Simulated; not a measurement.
**CH3F on BN (001)**

This session takes BN and sets out to adsorb CH3F from several starts and take the binding apart.

Computed with an electronic-structure code (DFT PBE+D3(BJ), scalar-relativistic, plane waves, PAW, unless a step's input says otherwise).

2 further runs of the same task are left out: 2 set aside as unsound or not needed.

## (1) Starting point

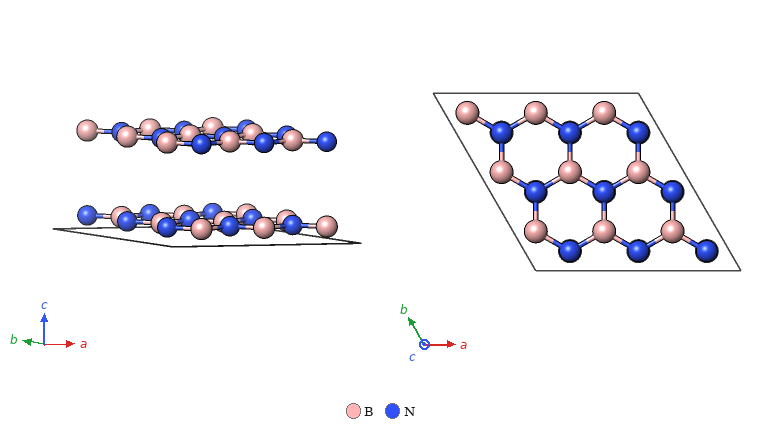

The starting structure, seen from the side (left, normal up) and from above (right) (boron pink, nitrogen blue; 1×1 surface cells, with atoms on the cell's edges repeated; the outline under the slab is one cell, and the vacuum is left out).

Structure file:

```
CELL_PARAMETERS angstrom
7.51931 0.00000 0.00000
-3.75966 6.51192 0.00000
0.00000 0.00000 19.30842
ATOMIC_POSITIONS crystal
B 0.22222 0.11111 0.41433
B 0.22222 0.44444 0.41433
B 0.22222 0.77778 0.41433
B 0.55556 0.11111 0.41433
B 0.55556 0.44444 0.41433
B 0.55556 0.77778 0.41433
B 0.88889 0.11111 0.41433
B 0.88889 0.44444 0.41433
B 0.88889 0.77778 0.41433
N 0.11111 0.22222 0.41433
N 0.11111 0.55556 0.41433
N 0.11111 0.88889 0.41433
N 0.44444 0.22222 0.41433
N 0.44444 0.55556 0.41433
N 0.44444 0.88889 0.41433
N 0.77778 0.22222 0.41433
N 0.77778 0.55556 0.41433
N 0.77778 0.88889 0.41433
B 0.11111 0.22222 0.58916
B 0.11111 0.55556 0.58916
B 0.11111 0.88889 0.58916
B 0.44444 0.22222 0.58916
B 0.44444 0.55556 0.58916
B 0.44444 0.88889 0.58916
B 0.77778 0.22222 0.58916
B 0.77778 0.55556 0.58916
B 0.77778 0.88889 0.58916
N 0.22222 0.11111 0.58928
N 0.22222 0.44444 0.58928
N 0.22222 0.77778 0.58928
N 0.55556 0.11111 0.58928
N 0.55556 0.44444 0.58928
N 0.55556 0.77778 0.58928
N 0.88889 0.11111 0.58928
N 0.88889 0.44444 0.58928
N 0.88889 0.77778 0.58928
```

Miller indices refer to the conventional cell of the relaxed bulk, P6_3/mmc (No. 194): a = 2.506 Å, b = 2.506 Å, c = 6.617 Å, α = 90.00°, β = 90.00°, γ = 120.00°.

It is a (001) slab, 3.3 Å thick as cut, with 16 Å of vacuum, in a 3×3 surface cell; its outer planes are BN (top) and BN (bottom). An earlier relaxation, lower half held, gave -9767.3110 eV, gap on the mesh 4.59 eV, ionisation potential 5.86 eV (top face), 5.84 eV (bottom face), electron affinity 1.28 eV (top face), 1.26 eV (bottom face), dipole along +c -0.005 e·Å per cell.

## (2) CH3F, donor, over a top (N) site

input.yaml

```yaml
crystal:
  lattice:
    - [7.5193142762, 0.0, 0.0]
    - [-3.7596571381, 6.5119171822, 0.0]
    - [0.0, 0.0, 23.0597240696]
  atoms:
    - { symbol: B, position: [0.2222222222, 0.1111111111, 0.3469252267] }
    - { symbol: B, position: [0.2222222222, 0.4444444444, 0.3469252267] }
    - { symbol: B, position: [0.2222222222, 0.7777777778, 0.3469252267] }
    - { symbol: B, position: [0.5555555556, 0.1111111111, 0.3469252267] }
    - { symbol: B, position: [0.5555555556, 0.4444444444, 0.3469252267] }
    - { symbol: B, position: [0.5555555556, 0.7777777778, 0.3469252267] }
    - { symbol: B, position: [0.8888888889, 0.1111111111, 0.3469252267] }
    - { symbol: B, position: [0.8888888889, 0.4444444444, 0.3469252267] }
    - { symbol: B, position: [0.8888888889, 0.7777777778, 0.3469252267] }
    - { symbol: "N", position: [0.1111111111, 0.2222222222, 0.3469252267] }
    - { symbol: "N", position: [0.1111111111, 0.5555555556, 0.3469252267] }
    - { symbol: "N", position: [0.1111111111, 0.8888888889, 0.3469252267] }
    - { symbol: "N", position: [0.4444444444, 0.2222222222, 0.3469252267] }
    - { symbol: "N", position: [0.4444444444, 0.5555555556, 0.3469252267] }
    - { symbol: "N", position: [0.4444444444, 0.8888888889, 0.3469252267] }
    - { symbol: "N", position: [0.7777777778, 0.2222222222, 0.3469252267] }
    - { symbol: "N", position: [0.7777777778, 0.5555555556, 0.3469252267] }
    - { symbol: "N", position: [0.7777777778, 0.8888888889, 0.3469252267] }
    - { symbol: B, position: [0.1111111111, 0.2222222222, 0.4933149285] }
    - { symbol: B, position: [0.1111111111, 0.5555555556, 0.4933149285] }
    - { symbol: B, position: [0.1111111111, 0.8888888889, 0.4933149285] }
    - { symbol: B, position: [0.4444444444, 0.2222222222, 0.4933149285] }
    - { symbol: B, position: [0.4444444444, 0.5555555556, 0.4933149285] }
    - { symbol: B, position: [0.4444444444, 0.8888888889, 0.4933149285] }
    - { symbol: B, position: [0.7777777778, 0.2222222222, 0.4933149285] }
    - { symbol: B, position: [0.7777777778, 0.5555555556, 0.4933149285] }
    - { symbol: B, position: [0.7777777778, 0.8888888889, 0.4933149285] }
    - { symbol: "N", position: [0.2222222222, 0.1111111111, 0.4934197695] }
    - { symbol: "N", position: [0.2222222222, 0.4444444444, 0.4934197695] }
    - { symbol: "N", position: [0.2222222222, 0.7777777778, 0.4934197695] }
    - { symbol: "N", position: [0.5555555556, 0.1111111111, 0.4934197695] }
    - { symbol: "N", position: [0.5555555556, 0.4444444444, 0.4934197695] }
    - { symbol: "N", position: [0.5555555556, 0.7777777778, 0.4934197695] }
    - { symbol: "N", position: [0.8888888889, 0.1111111111, 0.4934197695] }
    - { symbol: "N", position: [0.8888888889, 0.4444444444, 0.4934197695] }
    - { symbol: "N", position: [0.8888888889, 0.7777777778, 0.4934197695] }
    - { symbol: C, position: [0.8888888889, 0.7777777778, 0.6522031092] }
    - { symbol: F, position: [0.8888888889, 0.7777777778, 0.5922934591] }
    - { symbol: H, position: [1.0463517938, 0.8839845605, 0.6682397278] }
    - { symbol: H, position: [0.7826747513, 0.8290251338, 0.6682397278] }
    - { symbol: H, position: [0.8376401216, 0.620323639, 0.6682397278] }
    - { symbol: C, position: [1.3888888889, 1.2777777778, 0.6456982612] }
    - { symbol: F, position: [1.3888888889, 1.2777777778, 0.5857886111] }
    - { symbol: H, position: [1.4358093662, 1.1681979089, 0.6617348798] }
    - { symbol: H, position: [1.498462193, 1.4342806848, 0.6617348798] }
    - { symbol: H, position: [1.2323951075, 1.2308547396, 0.6617348798] }
basis:
  ecutwfc: 420
kpoints:
  mp_grid: { grid: [3, 3, 1] }
hamiltonian:
  xc: pbe
  dispersion: d3bj
scf:
  occupations: { method: gaussian, width: 0.05 }
output:
  forces: true
  eigenvalues: true
  write_density: true
  write_potential: true
  elf: true
  volumetric_format: npy
relax:
  adjacent_minimum: "off"
  f_tol: 0.04
  max_steps: 100
  constraints:
    - { sites: [0, 1, 2, 3, 4, 5, 6, 7, 8, 9, 10, 11, 12, 13, 14, 15, 16, 17] }
efield:
  axis: 3
  dipole_correction: true
  ramp_width: 0.04
```

Started as:

```sh
$ dft run input.yaml --threads 4 --pin off --max-ram 12288MiB --backend cpu --events-out ev --progress --plain --runs-dir out
```

What it wrote:

```text
Warning: RAYON_NUM_THREADS=4 ignored (pool sized by the plan → 4); use --threads N
Engine: dft, aarch64-unknown-linux-gnu
Pseudopotentials: kind: paw
Pseudopotential: B, paw, valence charge 3, recommended cutoff 420 eV (normal), B.paw
Pseudopotential: N, paw, valence charge 5, recommended cutoff 420 eV (normal), N.paw
Pseudopotential: C, paw, valence charge 4, recommended cutoff 420 eV (normal), C.paw
Pseudopotential: F, paw, valence charge 7, recommended cutoff 420 eV (normal), F.paw
Pseudopotential: H, paw, valence charge 1, recommended cutoff 420 eV (normal), H.paw
Functional definition: PBE
  parameter kappa = 0.804
  parameter beta = 0.06672455060314922
  exchange = pbe_x(kappa = kappa, mu = beta*pi^2/3)
  correlation = pbe_c(beta = beta)
Crystal: 46 atoms, lattice volume = 1129.123 Å³
Basis set: ecut = 420 eV, 22085 PW (Γ), exchange–correlation on 108×108×320 points (8 copies of the dense FFT grid, shifted against one another)
Bands: 132, of which v1, the nominal top of the filled ones, is band 86 counted from 1 (85 counted from 0)
Symmetry: 1 space group operations
Space group: P1 (ITA 1), of the structure as read, at distance tolerance 1.0e-4 Å
k-points: 5 of 9 (time reversal used)
Non-local potential: B, projectors of the file, l = 0: 2, l = 1: 2, l = 2: 1
Non-local potential: N, projectors of the file, l = 0: 2, l = 1: 2, l = 2: 1
Non-local potential: C, projectors of the file, l = 0: 2, l = 1: 2, l = 2: 1
Non-local potential: F, projectors of the file, l = 0: 2, l = 1: 2, l = 2: 1
Non-local potential: H, projectors of the file, l = 0: 2, l = 1: 1
PAW form: soft (Blöchl's): semilocal exchange-correlation on the pseudo side does not see the compensation charge
PAW one-centre angular grid: B, 110 points (default); XC on 64 Gauss nodes
PAW one-centre angular grid: N, 110 points (default); XC on 64 Gauss nodes
PAW one-centre angular grid: C, 110 points (default); XC on 64 Gauss nodes
PAW one-centre angular grid: F, 110 points (default); XC on 64 Gauss nodes
PAW one-centre angular grid: H, 110 points (default); XC on 64 Gauss nodes
Initial density: superposition of atomic densities (neutral atoms: chi_scale 0, normalization atom), corrected by the library's trained network
Initial wavefunctions: pseudopotential atomic-orbital guess
Functional: x = pbe(κ = 0.804, μ = 0.2195149727645171), c = pbe(β = 0.06672455060314922)
SCF iter   1: F=—  HF=-11980.568411 eV  |F-HF|=—  |Δ(HF+E_count)|=         —  Δρ=1.88e-3  dr2=1.01e-1  ethr=1.77e-3  p=0.158 e·Å  D=2.53e-2 V/Å  ΔV_dip=-0.58 eV  dr2_dipole=4.29e-2  V_vac-E_F(+/−)=3.09/3.68 eV  ⟨swp⟩=9.8  Hψ=3894  notcnv=0  defer=115
efield: sawtooth ramp at fractional position 0.9876 (placed from the atoms, in the widest stretch of the axis that holds none; the zero of the levels goes with the place), width 0.0400; the density the first Hamiltonian is built on has a dipole p = 0.158 e·Å; the dipole correction subtracts the counter field D = 2.53e-2 V/Å, which shifts the + side's vacuum level by -0.58 eV against the − side's; the planar-averaged density in the ramp window peaks in size at 9.3e-5 e/Å³
preconditioner: auto → Resta (q_TF=auto, 1.994 Å⁻¹)  ε∞=2.0  [insulator: Δε(μ)=3.696 eV  Ē_g=14.168 eV  σ=0.050 eV  W_gap=1.00  n_scr=152 (ndim 8)  ℏωp=14.3 eV  f_vac=0.622  D(μ)=0.00/eV (n_scr^D=0)  ε∞_Penn≈2.0  vacuum switching on, ρ_ref=1.5e-2 e/Å³]
SCF iter   2: F=—  HF=-11980.534002 eV  |F-HF|=—  |Δ(HF+E_count)|=   3.44e-2  Δρ=1.38e-3  dr2=2.49e-2  ethr=5.89e-5  p=0.425 e·Å  D=6.82e-2 V/Å  ΔV_dip=-1.57 eV  dr2_dipole=3.97e-3  V_vac-E_F(+/−)=2.61/4.18 eV  ⟨swp⟩=2.2  Hψ=1126  notcnv=0  defer=193
SCF iter   3: F=—  HF=-11980.529097 eV  |F-HF|=—  |Δ(HF+E_count)|=   4.91e-3  Δρ=6.90e-4  dr2=3.70e-3  ethr=1.44e-5  p=0.565 e·Å  D=9.06e-2 V/Å  ΔV_dip=-2.09 eV  dr2_dipole=2.55e-4  V_vac-E_F(+/−)=2.29/4.38 eV  ⟨swp⟩=3.2  Hψ=1261  notcnv=0  defer=189
[... 78 lines left out ...]
  atom  37  C      0.00546265     0.00634480    -0.00033739
  atom  38  F      0.01305342    -0.00659451    -0.00087876
  atom  39  H     -0.01605688    -0.00893187     0.00957570
  atom  40  H     -0.00062846     0.00250137    -0.01231470
  atom  41  H     -0.00095836     0.00661679     0.00212526
  atom  42  C     -0.00345688     0.00450780     0.00043146
  atom  43  F     -0.01027193     0.00475868     0.00218748
  atom  44  H      0.00456109     0.00105037    -0.01437947
  atom  45  H     -0.00141633    -0.01630193     0.00678603
  atom  46  H      0.01084362     0.00573121     0.00386928
  max |Σ_I F_I| component: 2.05e-5 eV/Å
--- Band table (eV; the first three rows and the last of 5) ---
[... 4 lines left out ...]
--- Relaxed structure (25 steps of the walk, 25 accepted, 0 SCFs on fresh bases) ---
  F+E_penalty+E_count = -11981.74206258 eV   max|allowed force component| = 1.630e-2 eV/Å
  atoms:
    - { symbol: B, position: [0.2222222222, 0.1111111111, 0.3469252267] }
    - { symbol: B, position: [0.2222222222, 0.4444444444, 0.3469252267] }
    - { symbol: B, position: [0.22222222220000007, 0.7777777778000001, 0.3469252267] }
    - { symbol: B, position: [0.5555555556000001, 0.1111111111, 0.3469252267] }
    - { symbol: B, position: [0.5555555556, 0.4444444444, 0.3469252267] }
    - { symbol: B, position: [0.5555555556000001, 0.7777777778000001, 0.3469252267] }
    - { symbol: B, position: [0.8888888889, 0.1111111111, 0.3469252267] }
    - { symbol: B, position: [0.8888888889, 0.4444444444, 0.3469252267] }
    - { symbol: B, position: [0.8888888889, 0.7777777778000001, 0.3469252267] }
    - { symbol: N, position: [0.1111111111, 0.2222222222, 0.3469252267] }
    - { symbol: N, position: [0.11111111109999999, 0.5555555556, 0.3469252267] }
    - { symbol: N, position: [0.11111111109999999, 0.8888888889, 0.3469252267] }
    - { symbol: N, position: [0.4444444444, 0.2222222222, 0.3469252267] }
    - { symbol: N, position: [0.44444444439999997, 0.5555555556, 0.3469252267] }
    - { symbol: N, position: [0.4444444444000001, 0.8888888889, 0.3469252267] }
    - { symbol: N, position: [0.7777777778000001, 0.2222222222, 0.3469252267] }
    - { symbol: N, position: [0.7777777778, 0.5555555556, 0.3469252267] }
    - { symbol: N, position: [0.7777777778000001, 0.8888888889, 0.3469252267] }
    - { symbol: B, position: [0.11065225245603982, 0.2219817997176544, 0.4921055049200507] }
    - { symbol: B, position: [0.11073920359436079, 0.5554516699528864, 0.492228524676038] }
    - { symbol: B, position: [0.11070313866653758, 0.8888132218234862, 0.49197206007833116] }
    - { symbol: B, position: [0.4441737757806624, 0.222027722434964, 0.49242088919022703] }
    - { symbol: B, position: [0.44420975644019656, 0.5555346889595588, 0.4921230669803785] }
    - { symbol: B, position: [0.4442597873716905, 0.8889141118524784, 0.4923691964756522] }
    - { symbol: B, position: [0.7772743089717304, 0.22193413961029299, 0.4923770240239082] }
    - { symbol: B, position: [0.777367587564717, 0.5554828211307159, 0.4919796777556397] }
    - { symbol: B, position: [0.7774454895103742, 0.8887374448404651, 0.4923751487259443] }
    - { symbol: N, position: [0.2218363361964398, 0.11099354478925577, 0.4922327495508768] }
    - { symbol: N, position: [0.22185772895388844, 0.44433053958013996, 0.492273043493704] }
    - { symbol: N, position: [0.221861881586997, 0.7776715542557923, 0.4924370527510223] }
    - { symbol: N, position: [0.5552229974310633, 0.11096743495681366, 0.49223629942183755] }
    - { symbol: N, position: [0.5551940424278757, 0.44435408348137895, 0.49223394505843865] }
    - { symbol: N, position: [0.5552021521978914, 0.777640352540748, 0.4924156907955411] }
    - { symbol: N, position: [0.8885495394132407, 0.11098687994710636, 0.4924125542807926] }
    - { symbol: N, position: [0.888518985772152, 0.44433025094956846, 0.49245354026478005] }
    - { symbol: N, position: [0.8885731747522313, 0.7776171583806438, 0.4917852908955496] }
    - { symbol: C, position: [0.9443958044680401, 0.7269101618136276, 0.639792308559722] }
    - { symbol: F, position: [0.8351485474278035, 0.8323243986612009, 0.6343441369604752] }
    - { symbol: H, position: [1.095206724835242, 0.818278929830682, 0.6191025468170631] }
    - { symbol: H, position: [0.9630888213468181, 0.7069755638826652, 0.6861616825103724] }
    - { symbol: H, position: [0.8565221283551986, 0.5766393518834969, 0.6185998264896098] }
    - { symbol: C, position: [1.3370954567374898, 1.3347705598704864, 0.6400560818642129] }
    - { symbol: F, position: [1.44301332103992, 1.2280672117167235, 0.630114511971132] }
    - { symbol: H, position: [1.319810589736476, 1.343969809146696, 0.6870812794219526] }
    - { symbol: H, position: [1.4268115120559073, 1.4894953025021824, 0.621536179118664] }
    - { symbol: H, position: [1.1856265762746379, 1.2502017951994768, 0.6193292330215581] }
```

Wall time 14 min (4 threads of Arm Neoverse V2, shared host); peak memory 3.1 GiB.

Relaxation path:

| step | energy from step 1 (eV/cell) | largest force component (eV/Å) |
| --- | --- | --- |
| 1 | 0.0000 | 1.5248 |
| 2 | -0.6037 | 0.6718 |
| 3 | -0.7477 | 0.1971 |
| 4 | -0.8001 | 0.1336 |
| 5 | -0.8331 | 0.0818 |
| 6 | -0.8515 | 0.2027 |
| 7 | -0.8623 | 0.4274 |
| 8 | -0.8738 | 0.6933 |
| 9 | -0.9379 | 0.1221 |
| 10 | -0.9614 | 0.2472 |
| 11 | -0.9768 | 0.3696 |
| 12 | -1.0036 | 0.2497 |
| 13 | -1.0294 | 0.3117 |
| 14 | -1.0543 | 0.4188 |
| 15 | -1.0961 | 0.2268 |
| 16 | -1.1191 | 0.0946 |
| 17 | -1.1379 | 0.3752 |
| 18 | -1.1616 | 0.3501 |
| 19 | -1.1857 | 0.1571 |
| 20 | -1.2003 | 0.0837 |
| 21 | -1.2061 | 0.1936 |
| 22 | -1.2101 | 0.1138 |
| 23 | -1.2122 | 0.0441 |
| 24 | -1.2133 | 0.0246 |
| 25 | -1.2136 | 0.0163 |

Step 1 is the start.

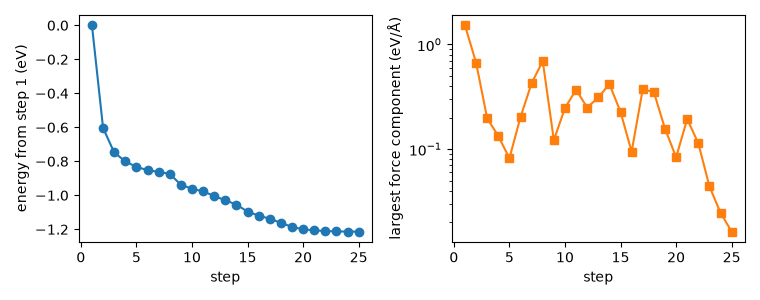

Energy and largest force along the relaxation.

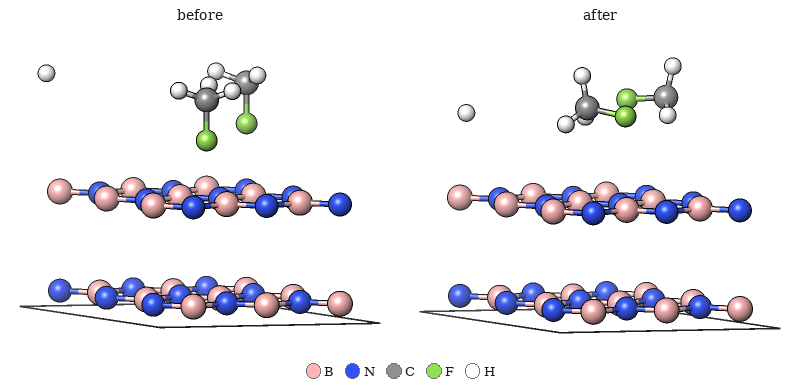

The structure before (left) and after (right) the relaxation, drawn at the same scale.

The cell repeats along c, and a dipole correction in the vacuum removes the field between the copies.

Atoms 1, 2, 3, 4, 5, 6, 7, 8, 9, 10, 11, 12, 13, 14, 15, 16, 17, 18, counted from 1, stay fixed.

Read from this run: gap on the mesh 4.56 eV; ionisation potential 5.56 eV (top face), 5.86 eV (bottom face); electron affinity 1.00 eV (top face), 1.29 eV (bottom face); dipole along +c 0.080 e·Å per cell.

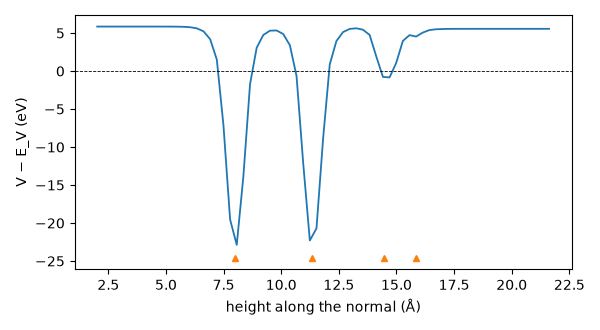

Plane-averaged electrostatic potential energy of an electron across the slab, counted from the valence-band top; triangles mark the atomic planes. The flat parts are the vacuum levels.

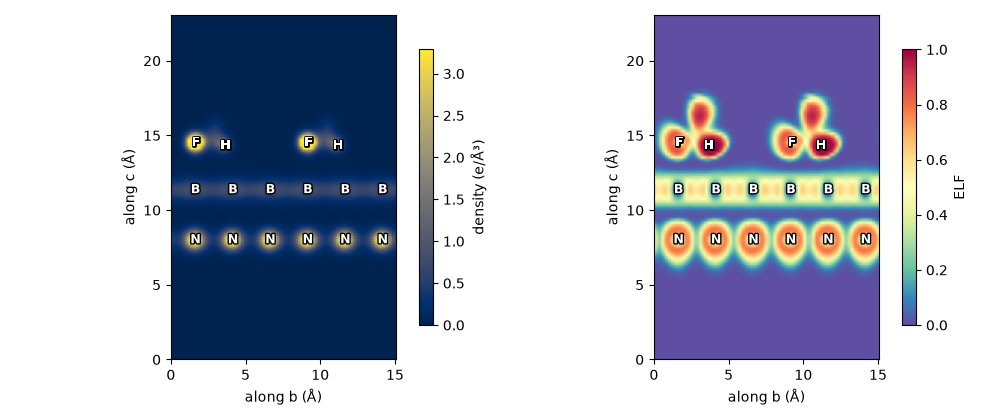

Density (left) and ELF (right) in a lattice plane of the grid's cell (edges 7.52 and 23.06 Å, at 0.427 of the third edge), which holds N and B and F and H. Only atoms in the plane are labelled; the density scale stops at 3.29 e/Å³. Both are smooth fields of the valence electrons: close to the nuclei they are not physical.

The highest ELF values outside the cores: 1.00 at H; 0.94 on the B–N line, 0.6 Å from B; 0.92 on the N–B line, 0.7 Å from N.

[end of part 1 of 4]
